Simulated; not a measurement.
# Magnetic state of GdAlGa from several starts, part 2 of 2

Aim: find out whether GdAlGa carries moments, and which collinear order costs least.

Plane-wave spin-polarised DFT; first run at LDA with U = 4.8 eV on Gd f; each input names its own settings.

So far, largest site moment (μB): step 2 (start 1: ferro +) 7.12; step 3 (order 2, typed as antiferro q=(0,1/2,0) +−) 7.13.

In doubt: couplings from runs with rigid moments are approximate, which bears on exchange couplings and what follows from them.

### 4. Start 3: antiferro q=(0,0,1/2) +−

Level of this step: LDA with U = 4.8 eV on Gd f; plane-wave spin-polarised DFT, collinear, default PAW files, self-consistent single point.

The density is converged from the given moments; the state reached depends on that start.

This order needs a doubled cell of 6 atoms.

This run holds the same structure in another cell (b 8.900 → 4.450 Å, c 3.714 → 7.429 Å).

File input.yaml:

```yaml
crystal:
  lattice:
    - [4.4499260338, 0.0, 0.0]
    - [-2.2249630169, 3.8537489902, 0.0]
    - [0.0, 0.0, 7.428968]
  atoms:
    - { symbol: Gd, position: [0.66666667, 0.33333333, 0.0], spin: 7.0 }
    - { symbol: Gd, position: [0.66666667, 0.33333333, 0.5], spin: -7.0 }
    - { symbol: Al, position: [0.0, 0.0, 0.25] }
    - { symbol: Al, position: [0.0, 0.0, 0.75] }
    - { symbol: Ga, position: [0.33333333, 0.66666667, 0.25] }
    - { symbol: Ga, position: [0.33333333, 0.66666667, 0.75] }
magnetization:
  spin_polarized: true
kpoints:
  mp_grid: { grid: [12, 12, 6] }
hamiltonian:
  xc: lda
  hubbard: { sites: [{ species: Gd, l: f, u_eff: 4.8 }] }
scf:
  occupations: { method: fermi_dirac, width: 0.1 }
  lower_state_search: "off"
checkpoint:
  write: ground.run
  compress: false
  write_wavefunctions: false
  write_every: 100000
```

The run is started by

```bash
> dft run input.yaml --threads 2 --pin off --max-ram 5120MiB --backend cpu --events-out ev --progress --plain --runs-dir out
```

Numbers of over 12 decimals in the logs are rounded to 6 here.

Log:

```text
[...]
Crystal: 6 atoms, lattice volume = 127.399 Å³
Basis set: ecut = 420 eV, 2539 PW (Γ)
Bands: 50, of which v1, the nominal top of the filled ones, is band 34 counted from 1 (33 counted from 0)
Symmetry: 12 space group operations
[...]
k-points: 76 of 864 (time reversal used)
[...]
Starting moments: Σ|m| = 14 μB on 2 of 6 sites
[...]
Per-site moments (μB) at R_I (Å): [(7.100406, 1.307694), (-7.100406, 1.307694), (1.2586715401777058e-16, 1.059781), (1.4920305448324116e-16, 1.059781), (5.808772947604217e-16, 1.059781), (-6.928515932264757e-16, 1.059781)]
Free energy (F): -26696.703137 eV
[...]
Internal energy: -26696.616527 eV  (E = F + TS)
E sigma→0 (E₀):  -26696.659832 eV
Entropy (-TS):   -0.086609 eV (-14.435 meV/atom)
Fermi energy:    10.893153 eV
[...]
Occupation matrices written to <dir>
[key lines of the parts left out:]
SCF converged after 13 iterations
Magnetization: 0.0000 μB (34.0000 up, 34.0000 down)
```

It took 42 s on 2 threads of Arm Neoverse V1, shared host; peak memory 0.95 GiB; 84 s of CPU time.

Site moment by atom:

| atom | site moment (μB) |
| --- | --- |
| Gd1 | 7.10 |
| Gd2 | -7.10 |
| Al3 | 0.00 |
| Al4 | 0.00 |
| Ga5 | 0.00 |
| Ga6 | 0.00 |

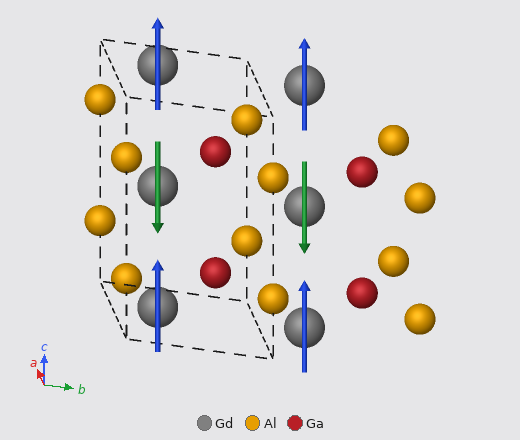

Site moment as arrows, the longest 7.10 μB. Up and down stand for the sign. Arrows give size and sign along the axis of quantisation, drawn up and down the page. The two directions have two colours. 1×2×1 cells are drawn. Some periodic images of atoms are drawn too.

The run ends antiferromagnetic, with moments up to 7.10 μB, 1.28 meV an atom above the first run in free energy.

### 5. Run 4 (antiferro q=(0,1/2,1/2) +−)

A self-consistent run from these starting moments shows which magnetic state they lead to.

This order needs a doubled cell of 6 atoms.

This run holds the same structure in another cell (b 4.450 → 8.900 Å, c 7.429 → 5.796 Å, α 90.0 → 39.9°, β 90.0 → 112.6°).

input.yaml, the sections that differ from step 4:

```yaml
crystal:
  lattice:
    - [4.4499260338, 0.0, 0.0]
    - [-4.4499260338, 7.7074979804, 0.0]
    - [-2.2249630169, 3.8537489902, 3.714484]
  atoms:
    - { symbol: Gd, position: [0.66666667, 0.166666665, 0.0], spin: 7.0 }
    - { symbol: Gd, position: [0.66666667, 0.666666665, 0.0], spin: -7.0 }
    - { symbol: Al, position: [0.0, 0.75, 0.5] }
    - { symbol: Al, position: [0.0, 0.25, 0.5] }
    - { symbol: Ga, position: [0.33333333, 0.083333335, 0.5] }
    - { symbol: Ga, position: [0.33333333, 0.583333335, 0.5] }
kpoints:
  mp_grid: { grid: [12, 6, 12] }
# magnetization, hamiltonian, scf, checkpoint: as in step 4
```

Log:

```text
[...]
Crystal: 6 atoms, lattice volume = 127.399 Å³
Basis set: ecut = 420 eV, 2503 PW (Γ)
Bands: 50, of which v1, the nominal top of the filled ones, is band 34 counted from 1 (33 counted from 0)
Symmetry: 4 space group operations
[...]
k-points: 154 of 864 (time reversal used)
[...]
Starting moments: Σ|m| = 14 μB on 2 of 6 sites
[...]
Per-site moments (μB) at R_I (Å): [(7.142445, 1.307694), (-7.142445, 1.307694), (-1.0843634768408553e-16, 1.059781), (-1.0170372615516943e-16, 1.059781), (-2.3104778487745764e-16, 1.059781), (4.685701863612469e-16, 1.059781)]
Free energy (F): -26696.727615 eV
[...]
Internal energy: -26696.645682 eV  (E = F + TS)
E sigma→0 (E₀):  -26696.686649 eV
Entropy (-TS):   -0.081933 eV (-13.656 meV/atom)
Fermi energy:    10.907128 eV
[...]
Occupation matrices written to <dir>
[key lines of the parts left out:]
SCF converged after 14 iterations
Magnetization: 0.0000 μB (34.0000 up, 34.0000 down)
```

Run time: 92 s. Hardware: 2 threads; peak memory 1.6 GiB.

The run ends antiferromagnetic, with moments up to 7.14 μB, 2.80 meV an atom below the first run in free energy.

### 6. Ranking

Lowest of the starts tried; no proof of the ground state. Ranking, by row:

| typed order | final state | order kept | energy over the lowest (meV an atom) | energy (meV a magnetic atom) | largest moment (μB) | net moment (μB a cell) | atoms |
| --- | --- | --- | --- | --- | --- | --- | --- |
| antiferro q=(0,1/2,1/2) +- | antiferromagnetic | yes | 0 | 0 | 7.142 | 0 | 6 |
| antiferro q=(0,1/2,0) +- | antiferromagnetic | yes | 1.375 | 4.126 | 7.13 | 0 | 6 |
| ferro + | ferromagnetic | yes | 2.798 | 8.393 | 7.117 | 7.216 | 3 |
| antiferro q=(0,0,1/2) +- | antiferromagnetic | yes | 4.08 | 12.24 | 7.1 | 0 | 6 |

### 7. Do the couplings give these energies?

Couplings from a run on the lowest state (rigid moments), the nearest shells, then any above a tenth of the largest J:

| pair | distance (Å) | mean J (meV) | range within the shell (meV) |
| --- | --- | --- | --- |
| Gd–Gd | 3.71 | -0.259 | 0 |
| Gd–Gd | 4.45 | -0.875 | 0.051 |
| Gd–Gd | 5.80 | 0.302 | 0.024 |
| Gd–Gd | 7.43 | -0.396 | 0 |
| Gd–Gd | 7.71 | 0.0425 | 0 |
| Gd–Gd | 8.56 | -0.131 | 0 |
| Gd–Gd | 8.66 | -0.0698 | 0 |
| Gd–Gd | 8.90 | 0.0506 | 0 |

With E = −Σ J e·e over ordered pairs, summed pair by pair out to 11.77 Å, the orders cost (meV a magnetic atom):

| typed order | self-consistent | from the couplings |
| --- | --- | --- |
| antiferro q=(0,1/2,1/2) +- | 0.0 | 0.0 |
| antiferro q=(0,1/2,0) +- | 4.1 | 3.0 |
| ferro + | 8.4 | 8.0 |
| antiferro q=(0,0,1/2) +- | 12.2 | 10.7 |

### 8. Results

| Property | Result |
| --- | --- |
| lowest state found | antiferromagnetic (typed antiferro q=(0,1/2,1/2) +−) |
| largest site moment in that state | 7.14 μB |
| net moment a cell in that state | 0 μB |
| next state | antiferromagnetic, 4.13 meV a magnetic atom higher |

Of the runs that finished, the antiferromagnetic state from the start «antiferro q=(0,1/2,1/2) +−» lies lowest, with moments up to 7.14 μB, 4.1 meV a magnetic atom below the next, another antiferromagnetic state. The moments on Gd change by no more than 1 % between the orders, so they keep their size. A coupling run on the lowest state with moments reads a negative rotation (-4.2 meV a cell at q = (0.29, -0.29, -0.14) of its cell, a point of a coarse mesh), so another order, collinear or not, may lie lower; for orders in the ranking the self-consistent energies outweigh this reading. The couplings rank the orders as the self-consistent runs do; the largest miss is 1.56 meV, on an order at 12.2 meV. These are free energies at a smearing of 0.1 eV; extrapolated to zero width the step to the next state is 5.16 meV a magnetic atom.

**Limits.** Only free energies at a smearing of 0.1 eV are compared; with states at the Fermi level the differences shift at zero width. Only 4 distinct collinear end states were compared; further patterns, canted and longer-period orders are not in the ranking. The cell is a computed entry of a database, at its computed volume; whether it is the phase that this substance takes at low temperature was not checked, so the results belong to this structure alone. The program's own search for lower states was off in the run that this rests on. The 4f shell is half filled, so it carries no orbital moment to first order.

[Logs and program files are shortened in this print: banners, set-up blocks, solver, clock and traceback lines can be left out without a mark of their own.]

[Logs are printed without paths, hosts, clocks, repeated set-up lines and the standing remarks that a program may print on its own settings, such as how far it seeks lower states.]

[Hosts, paths, dates, database ids (printed as entryN), source tags and the programs' standing remarks are cut or masked in the printed files.]

[Where a cell is said to come from a database of computed structures, the database is the Materials Project.]
